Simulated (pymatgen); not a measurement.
# AlV₄C₃: X-ray and neutron lines compared

AlV₄C₃ (space group P6₃/mmc, No. 194), a = 2.923 Å and c = 22.815 Å (computed by DFT). Both patterns were computed from this one structure by kinematic theory, for Cu Kα₁ radiation (1.5406 Å) and neutrons of 1.1545 Å (nuclear scattering alone). The axis Q = 4π sin θ/λ doesn’t depend on the wavelength, so lines of the same planes stand at the same place.

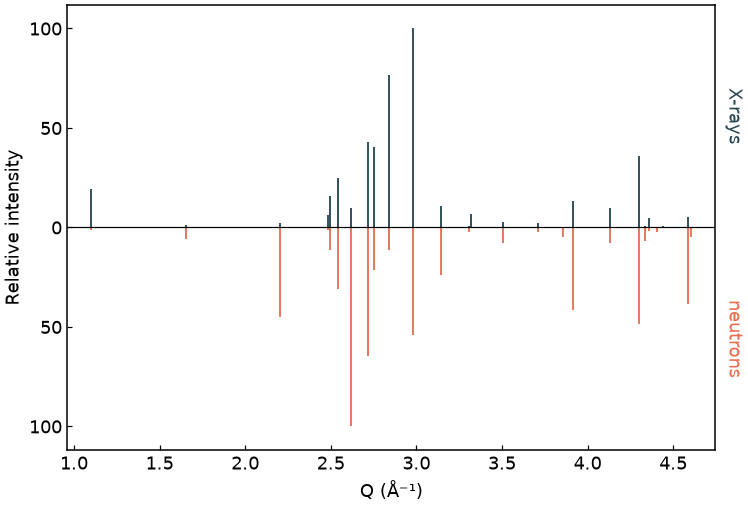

In the range that both cover, (106) (d = 2.107 Å) is the strongest line with X-rays and (103) (d = 2.402 Å) with neutrons. (103) goes from 10 % with X-rays to 100 % with neutrons. (105) goes from 76 % with X-rays to 11 % with neutrons. X-rays scatter from electrons, so V with 23 of them outweighs C with 6, and the atoms' scattering falls off towards high Q. Neutrons scatter from nuclei, without such a fall-off, and with scattering lengths that have nothing to do with the number of electrons: −0.4 fm for V, 3.4 fm for Al and 6.6 fm for C. The negative sign of V means a phase opposite to that of the other nuclei. The X-ray pattern was computed with B factors of 1.5 to 2.1 Å², the neutron pattern with the atoms at rest. Both patterns are scaled to their strongest line in the range shown; lines under about 1 % are missing. The structure is taken as given: this run doesn't tell whether it is the form that the compound takes at room conditions.

Measured cost of the runs behind these results (pymatgen, AlV4C3), all on 1 thread of Arm Neoverse V2, shared host:

| run | wall time |
| --- | --- |
| X-ray powder pattern | 1.3 s |
| neutron powder pattern | 1.4 s |
